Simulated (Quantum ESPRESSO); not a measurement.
# Monolayer T-PtS2: surface electronic structure, part 3 of 5

How far below the vacuum do the levels of monolayer T-PtS2 lie, and where along the normal do they sit?

Quantum ESPRESSO 7.5; DFT, PBEsol, plane waves, ultrasoft GBRV pseudopotentials, scalar-relativistic (the session's first sound run).

So far, ionisation potential, upper face (eV): step 3 (planar potential and vacuum level) 6.34.

### Step 5. With spin–orbit coupling: self-consistent run

This step: DFT, PBEsol, plane waves, norm-conserving PseudoDojo pseudopotentials, with spin-orbit coupling (Quantum ESPRESSO 7.5).

Spin–orbit coupling splits and shifts levels of heavy atoms, so the bands are solved again with spinors.

The input, scf.in:

```
&control
  calculation = 'scf'
  prefix = 'pes'
  outdir = './tmp'
  pseudo_dir = './pp'
  tprnfor = .true.
/
&system
  ibrav = 0
  nat = 3
  ntyp = 2
  ecutwfc = 84.0
  ecutrho = 336.0
  occupations = 'smearing'
  nbnd = 46
  smearing = 'fd'
  degauss = 0.00147
  noncolin = .true.
  lspinorb = .true.
/
&electrons
  conv_thr = 1.8e-08
  mixing_beta = 0.3
  electron_maxstep = 120
  mixing_mode = 'local-TF'
/
ATOMIC_SPECIES
S 32.0600 S.upf
Pt 195.0840 Pt.upf
CELL_PARAMETERS angstrom
 3.543200190 0.000000000 0.000000000
 -1.771600100 3.068499950 0.000000000
 0.000000000 0.000000000 17.287617430
ATOMIC_POSITIONS crystal
S 0.333333330 0.666666670 0.569856050
Pt 0.000000000 0.000000000 0.500000000
S 0.666666670 0.333333330 0.430143950
K_POINTS automatic
12 12 1 0 0 0
```

Launch:

```bash
$ OMP_NUM_THREADS=1 mpirun -n 4 pw.x -nk 4 -in scf.in > scf.out
```

Log:

```text
[banner, memory and clock lines left out]
Program PWSCF v.7.5 starts

          URL

     Message from routine setup:
     using ibrav=0 with symmetry is DISCOURAGED, use correct ibrav instead

     G-vector sticks info

     bravais-lattice index     =            0
     lattice parameter (alat)  =       6.6957  a.u.
     unit-cell volume          =    1268.3922 (a.u.)^3
     number of atoms/cell      =            3
     number of atomic types    =            2
     number of electrons       =        30.00
     number of Kohn-Sham states=           46
     kinetic-energy cutoff     =      84.0000  Ry
     charge density cutoff     =     336.0000  Ry
     scf convergence threshold =      1.8E-08
     mixing beta               =       0.3000
     number of iterations used =            8  local-TF  mixing
     Exchange-correlation= PBESOL
                           (   1   4  10   8   0   0   0)
     Non magnetic calculation with spin-orbit

     celldm(1)=   6.695678  celldm(2)=   0.000000  celldm(3)=   0.000000
     celldm(4)=   0.000000  celldm(5)=   0.000000  celldm(6)=   0.000000

     crystal axes: (cart. coord. in units of alat)
               a(1) = (   1.000000   0.000000   0.000000 )
               a(2) = (  -0.500000   0.866025   0.000000 )
               a(3) = (   0.000000   0.000000   4.879097 )

     reciprocal axes: (cart. coord. in units 2 pi/alat)
               b(1) = (  1.000000  0.577351 -0.000000 )
               b(2) = (  0.000000  1.154701  0.000000 )
               b(3) = (  0.000000 -0.000000  0.204956 )

     PseudoPot. # 1 for S  read from file:
     ./pp/S.upf
     Pseudo is Norm-conserving + core correction, Zval =  6.0
     Generated using ONCVPSP code by D. R. Hamann
     Using radial grid of 1146 points, 10 beta functions with:
                l(1) =   0
                l(2) =   0
                l(3) =   1
                l(4) =   1
                l(5) =   1
                l(6) =   1
                l(7) =   2
                l(8) =   2
                l(9) =   2
               l(10) =   2

     PseudoPot. # 2 for Pt read from file:
     ./pp/Pt.upf
     Pseudo is Norm-conserving + core correction, Zval = 18.0
     Generated using ONCVPSP code by D. R. Hamann
     Using radial grid of 1358 points, 14 beta functions with:
                l(1) =   0
                l(2) =   0
                l(3) =   1
                l(4) =   1
                l(5) =   1
                l(6) =   1
                l(7) =   2
                l(8) =   2
                l(9) =   2
               l(10) =   2
               l(11) =   3
               l(12) =   3
               l(13) =   3
               l(14) =   3

     atomic species   valence    mass     pseudopotential
     S                 6.00    32.06000     S ( 1.00)
     Pt               18.00   195.08400     Pt( 1.00)

     12 Sym. Ops., with inversion, found

   Cartesian axes

     site n.     atom                  positions (alat units)
         1        S      tau(   1) = (  -0.0000000   0.5773500   2.7803829  )
         2        Pt     tau(   2) = (   0.0000000   0.0000000   2.4395485  )
         3        S      tau(   3) = (   0.5000000   0.2886750   2.0987141  )

     number of k points=    19  Fermi-Dirac smearing, width (Ry)=  0.0015
                       cart. coord. in units 2pi/alat
        k(    1) = (   0.0000000   0.0000000   0.0000000), wk =   0.0069444
        k(    2) = (   0.0000000   0.0962251   0.0000000), wk =   0.0416667
        k(    3) = (   0.0000000   0.1924502   0.0000000), wk =   0.0416667
        k(    4) = (   0.0000000   0.2886753   0.0000000), wk =   0.0416667
        k(    5) = (   0.0000000   0.3849004   0.0000000), wk =   0.0416667
        k(    6) = (   0.0000000   0.4811254   0.0000000), wk =   0.0416667
        k(    7) = (   0.0000000  -0.5773505   0.0000000), wk =   0.0208333
        k(    8) = (   0.0833333   0.1443376   0.0000000), wk =   0.0416667
        k(    9) = (   0.0833333   0.2405627   0.0000000), wk =   0.0833333
        k(   10) = (   0.0833333   0.3367878   0.0000000), wk =   0.0833333
        k(   11) = (   0.0833333   0.4330129   0.0000000), wk =   0.0833333
        k(   12) = (   0.0833333   0.5292380   0.0000000), wk =   0.0833333
        k(   13) = (   0.1666667   0.2886753   0.0000000), wk =   0.0416667
        k(   14) = (   0.1666667   0.3849004   0.0000000), wk =   0.0833333
        k(   15) = (   0.1666667   0.4811254   0.0000000), wk =   0.0833333
        k(   16) = (   0.1666667   0.5773505   0.0000000), wk =   0.0416667
        k(   17) = (   0.2500000   0.4330129   0.0000000), wk =   0.0416667
        k(   18) = (   0.2500000   0.5292380   0.0000000), wk =   0.0833333
        k(   19) = (   0.3333333   0.5773505   0.0000000), wk =   0.0138889

     Dense  grid:   132065 G-vectors     FFT dimensions: (  40,  40, 192)

     Initial potential from superposition of free atoms

     starting charge      29.9998, renormalised to      30.0000

     negative rho (up, down):  1.273E-05 0.000E+00
     Starting wfcs are   36 randomized atomic wfcs +   10 random wfcs

     per-process dynamical memory:   295.5 Mb

     Self-consistent Calculation

     iteration #  1     ecut=    84.00 Ry     beta= 0.30
     Davidson diagonalization with overlap
     ethr =  1.00E-02,  avg # of iterations =  8.8

     negative rho (up, down):  3.367E-04 0.000E+00

     total energy              =    -305.72970033 Ry
     estimated scf accuracy    <       0.49703714 Ry

     iteration #  2     ecut=    84.00 Ry     beta= 0.30
     Davidson diagonalization with overlap
     ethr =  1.66E-03,  avg # of iterations =  1.1

     negative rho (up, down):  1.242E-03 0.000E+00

     total energy              =    -305.68588277 Ry
     estimated scf accuracy    <       0.17133394 Ry

     iteration #  3     ecut=    84.00 Ry     beta= 0.30
     Davidson diagonalization with overlap
     ethr =  5.71E-04,  avg # of iterations =  2.8

     negative rho (up, down):  1.500E-03 0.000E+00

     total energy              =    -305.71384166 Ry
     estimated scf accuracy    <       0.00317039 Ry

     iteration #  4     ecut=    84.00 Ry     beta= 0.30
     Davidson diagonalization with overlap
     ethr =  1.06E-05,  avg # of iterations = 12.4

     negative rho (up, down):  1.699E-03 0.000E+00

     total energy              =    -305.71427903 Ry
     estimated scf accuracy    <       0.00117712 Ry

     iteration #  5     ecut=    84.00 Ry     beta= 0.30
     Davidson diagonalization with overlap
     ethr =  3.92E-06,  avg # of iterations =  1.6

     negative rho (up, down):  1.572E-03 0.000E+00

[...]
estimated scf accuracy    <       0.00000532 Ry

     iteration #  8     ecut=    84.00 Ry     beta= 0.30
     Davidson diagonalization with overlap
     ethr =  1.77E-08,  avg # of iterations =  2.4

     negative rho (up, down):  1.785E-04 0.000E+00

     total energy              =    -305.71431888 Ry
     estimated scf accuracy    <       0.00000841 Ry

     iteration #  9     ecut=    84.00 Ry     beta= 0.30
     Davidson diagonalization with overlap
     ethr =  1.77E-08,  avg # of iterations =  9.1

     negative rho (up, down):  1.100E-04 0.000E+00

     total energy              =    -305.71431813 Ry
     estimated scf accuracy    <       0.00000208 Ry

     iteration # 10     ecut=    84.00 Ry     beta= 0.30
     Davidson diagonalization with overlap
     ethr =  6.92E-09,  avg # of iterations =  1.7

     total energy              =    -305.71431742 Ry
     estimated scf accuracy    <       0.00000029 Ry

     iteration # 11     ecut=    84.00 Ry     beta= 0.30
     Davidson diagonalization with overlap
     ethr =  9.52E-10,  avg # of iterations =  3.9

     End of self-consistent calculation

          k = 0.0000 0.0000 0.0000 ( 16511 PWs)   bands (ev):

  -100.0769-100.0769 -65.3639 -65.3639 -50.3714 -50.3714 -50.2959 -50.2959
   -15.8082 -15.8082 -13.3727 -13.3727  -7.6572  -7.6572  -7.3447  -7.3447
    -6.8944  -6.8944  -4.6863  -4.6863  -4.4956  -4.4956  -2.2700  -2.2700
    -2.2547  -2.2547  -1.9790  -1.9790  -1.7499  -1.7499   1.6571   1.6571
     1.9346   1.9346   3.9480   3.9480   4.0769   4.0769   4.7387   4.7387
     4.9911   4.9911   6.3170   6.3170   6.6478   6.6479

          k = 0.0000 0.0962 0.0000 ( 16493 PWs)   bands (ev):

  -100.0769-100.0769 -65.3641 -65.3641 -50.3728 -50.3728 -50.2961 -50.2961
   -15.7174 -15.7174 -13.3992 -13.3992  -7.6207  -7.6207  -7.3022  -7.3022
    -6.8236  -6.8236  -4.7912  -4.7912  -4.5949  -4.5949  -2.7347  -2.7347
    -2.1218  -2.1218  -1.8696  -1.8696  -1.5779  -1.5779   1.2870   1.2870
     1.7115   1.7115   4.1488   4.1488   4.3938   4.3938   4.9629   4.9629
     5.1547   5.1547   6.3019   6.3019   6.7409   6.7409

          k = 0.0000 0.1925 0.0000 ( 16501 PWs)   bands (ev):

  -100.0768-100.0768 -65.3647 -65.3647 -50.3767 -50.3767 -50.2968 -50.2968
   -15.4559 -15.4559 -13.4716 -13.4716  -7.5224  -7.5224  -7.1757  -7.1757
    -6.6191  -6.6191  -5.1880  -5.1880  -4.7666  -4.7666  -3.3217  -3.3217
    -1.9559  -1.9559  -1.7586  -1.7586  -1.4856  -1.4856   0.5441   0.5441
     1.4410   1.4410   4.6150   4.6150   4.8658   4.8658   5.1618   5.1618
     5.6078   5.6078   6.2991   6.2991   7.0136   7.0137

          k = 0.0000 0.2887 0.0000 ( 16501 PWs)   bands (ev):

  -100.0767-100.0767 -65.3655 -65.3655 -50.3822 -50.3822 -50.2977 -50.2977
   -15.0601 -15.0601 -13.5690 -13.5690  -7.4074  -7.4074  -6.9859  -6.9859
    -6.4022  -6.4022  -5.7479  -5.7479  -4.8386  -4.8386  -3.6640  -3.6640
    -2.2535  -2.2535  -1.8524  -1.8524  -1.5844  -1.5844   0.2794   0.2794
     1.3301   1.3301   4.5476   4.5476   5.2672   5.2672   5.4533   5.4533
     6.2050   6.2050   6.7284   6.7284   7.2924   7.2924

          k = 0.0000 0.3849 0.0000 ( 16485 PWs)   bands (ev):

  -100.0766-100.0766 -65.3663 -65.3663 -50.3877 -50.3877 -50.2985 -50.2985
[...]
6.2512   6.2512   7.1186   7.1187   7.8301   7.8301

          k = 0.0000 0.4811 0.0000 ( 16513 PWs)   bands (ev):

  -100.0765-100.0765 -65.3668 -65.3668 -50.3917 -50.3917 -50.2991 -50.2991
[...]
6.9490   6.9490   7.9269   7.9269   8.1460   8.1462

          k = 0.0000-0.5774 0.0000 ( 16534 PWs)   bands (ev):

  -100.0765-100.0765 -65.3671 -65.3671 -50.3932 -50.3932 -50.2993 -50.2993
[...]
7.5929   7.5930   8.1681   8.1682   8.2373   8.2373

          k = 0.0833 0.1443 0.0000 ( 16479 PWs)   bands (ev):

  -100.0768-100.0768 -65.3645 -65.3645 -50.3755 -50.3755 -50.2966 -50.2966
[...]
5.4622   5.4622   6.1155   6.1155   6.9452   6.9452

          k = 0.0833 0.2406 0.0000 ( 16488 PWs)   bands (ev):

  -100.0767-100.0767 -65.3652 -65.3652 -50.3802 -50.3802 -50.2974 -50.2974
[...]
6.0153   6.0153   6.4329   6.4329   7.1735   7.1735

          k = 0.0833 0.3368 0.0000 ( 16479 PWs)   bands (ev):

  -100.0766-100.0766 -65.3660 -65.3660 -50.3856 -50.3856 -50.2983 -50.2983
[...]
6.5399   6.5399   6.8728   6.8729   7.6147   7.6149

          k = 0.0833 0.4330 0.0000 ( 16496 PWs)   bands (ev):

  -100.0765-100.0765 -65.3667 -65.3667 -50.3904 -50.3904 -50.2990 -50.2990
[...]
6.6453   6.6453   7.5601   7.5602   8.0630   8.0631

          k = 0.0833 0.5292 0.0000 ( 16522 PWs)   bands (ev):

  -100.0765-100.0765 -65.3671 -65.3671 -50.3931 -50.3931 -50.2994 -50.2994
[...]
7.4086   7.4086   7.9540   7.9540   8.2028   8.2028

          k = 0.1667 0.2887 0.0000 ( 16474 PWs)   bands (ev):

  -100.0766-100.0766 -65.3659 -65.3659 -50.3848 -50.3848 -50.2982 -50.2982
[...]
6.6104   6.6104   6.7222   6.7223   7.5533   7.5533

          k = 0.1667 0.3849 0.0000 ( 16494 PWs)   bands (ev):

  -100.0765-100.0765 -65.3666 -65.3666 -50.3895 -50.3895 -50.2990 -50.2990
[...]
7.1265   7.1266   7.3597   7.3597   7.7241   7.7242

          k = 0.1667 0.4811 0.0000 ( 16489 PWs)   bands (ev):

  -100.0765-100.0765 -65.3671 -65.3671 -50.3929 -50.3929 -50.2996 -50.2996
[...]
7.3072   7.3072   7.9435   7.9435   8.3460   8.3461

          k = 0.1667 0.5774 0.0000 ( 16492 PWs)   bands (ev):

  -100.0764-100.0764 -65.3672 -65.3672 -50.3941 -50.3941 -50.2998 -50.2998
[...]
7.5988   7.5988   7.7504   7.7504   8.5348   8.5348

          k = 0.2500 0.4330 0.0000 ( 16458 PWs)   bands (ev):

  -100.0765-100.0765 -65.3671 -65.3671 -50.3928 -50.3928 -50.2997 -50.2997
[...]
7.7146   7.7147   7.9621   7.9621   8.0915   8.0916

          k = 0.2500 0.5292 0.0000 ( 16468 PWs)   bands (ev):

  -100.0764-100.0764 -65.3673 -65.3673 -50.3947 -50.3947 -50.3001 -50.3001
   -13.8759 -13.8759 -13.7523 -13.7523  -7.5304  -7.5304  -7.0199  -7.0199
    -6.4579  -6.4579  -5.4382  -5.4382  -5.0484  -5.0484  -4.0948  -4.0948
    -3.7860  -3.7860  -2.5866  -2.5866  -2.0377  -2.0377   0.5252   0.5252
     0.9876   0.9876   5.2729   5.2729   6.7088   6.7088   7.3370   7.3370
     7.7777   7.7777   8.2389   8.2389   8.3958   8.3959

          k = 0.3333 0.5774 0.0000 ( 16464 PWs)   bands (ev):

  -100.0764-100.0764 -65.3674 -65.3674 -50.3953 -50.3953 -50.3003 -50.3003
   -13.8196 -13.8196 -13.7363 -13.7363  -7.1890  -7.1890  -7.1240  -7.1240
    -6.8735  -6.8735  -5.4014  -5.4014  -4.9112  -4.9112  -4.1972  -4.1972
    -3.9117  -3.9117  -2.3493  -2.3493  -2.1857  -2.1857   0.6307   0.6307
     0.7205   0.7205   5.4378   5.4378   7.3044   7.3044   7.5648   7.5648
     7.8201   7.8201   7.8519   7.8519   8.5609   8.5609

     the Fermi energy is    -0.6096 ev

!    total energy              =    -305.71431760 Ry
     estimated scf accuracy    <          9.8E-09 Ry
     smearing contrib. (-TS)   =       0.00000000 Ry
     internal energy E=F+TS    =    -305.71431760 Ry

     The total energy is F=E-TS. E is the sum of the following terms:
     one-electron contribution =   -1158.94526178 Ry
     hartree contribution      =     577.79127728 Ry
     xc contribution           =     -59.95689975 Ry
     ewald contribution        =     335.39656665 Ry

     convergence has been achieved in  11 iterations

     Forces acting on atoms (cartesian axes, Ry/au):

     atom    1 type  1   force =     0.00000000    0.00000000    0.00353871
     atom    2 type  2   force =     0.00000000    0.00000000    0.00000000
     atom    3 type  1   force =     0.00000000   -0.00000000   -0.00353871

     Total force =     0.005004     Total SCF correction =     0.000160

     XML data file, charge density, pseudopotentials, collected wavefunctions

                                        0.00s GPU  (     304 calls)
```

Elapsed: 2.4 min, on 4 MPI ranks of Intel Xeon Platinum 8488C (Sapphire Rapids), shared host.

This step gave:

```yaml
free_energy: -4159.4552 eV
fermi_energy: -0.6096 eV
gap_on_the_k_mesh: 1.740 eV
```

### Step 6. With spin–orbit coupling: planar potential

pp.x writes the bare plus Hartree potential and average.x takes its planar mean, whose flat part in the vacuum is the vacuum level.

The input, pp.in:

```
&inputpp
  prefix = 'pes'
  outdir = './tmp'
  filplot = 'v.dat'
  plot_num = 11
/
```

The input, average.in:

```
1
v.dat
1.0
400
3
3.779
```

Launch:

```bash
$ OMP_NUM_THREADS=1 pp.x -in pp.in > pp.out
$ OMP_NUM_THREADS=1 average.x < average.in > average.out
```

Log:

```text
[banner, memory and clock lines left out]
Program POST-PROC v.7.5 starts

          URL

     ./tmp/pes.save/

     IMPORTANT: XC functional enforced from input :
     Exchange-correlation= PBESOL
                           (   1   4  10   8   0   0   0)
     Any further DFT definition will be discarded
     Please, verify this is what you really want

     G-vector sticks info

     Calling punch_plot, plot_num =  11
     Writing data to file  v.dat
     Message from routine chdens:
     namelist plot not found or invalid, exiting
```

It took 3.3 s on 1 MPI rank.

This step gave:

* ionisation potential, upper face: 6.278 eV
* upper vacuum level less the lowest empty level (Kohn–Sham affinity): 4.538 eV
* ionisation potential, lower face: 6.278 eV

From the valence-band maximum. Planar mean, electrostatic potential against z:

```csv
z (Å),"planar mean, electrostatic potential (eV)"
0,6.28
1,6.28
2,6.28
3,6.28
4,6.28
5,6.25
6,5.79
7,-3.44
8,-9.16
9,-16.2
10,-9.26
11,5.08
12,6.22
13,6.28
14,6.28
15,6.28
16,6.28
17,6.28
```

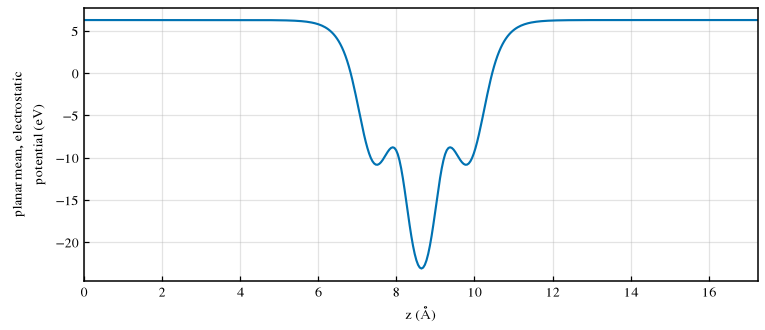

Planar mean, electrostatic potential, plotted against z.

(Continued in part 4 of 5.)

[Logs are printed without paths, hosts, clocks, repeated set-up lines and the standing remarks that a program may print on its own settings, such as how far it seeks lower states.]

[Hosts, paths, dates, database ids (printed as entryN), source tags and the programs' standing remarks are cut or masked in the printed files.]

[Maps of the electrostatic potential energy from the unnamed code leave out the sawtooth potential of an applied field or a dipole correction, so their vacuum need not be flat; work functions include it.]
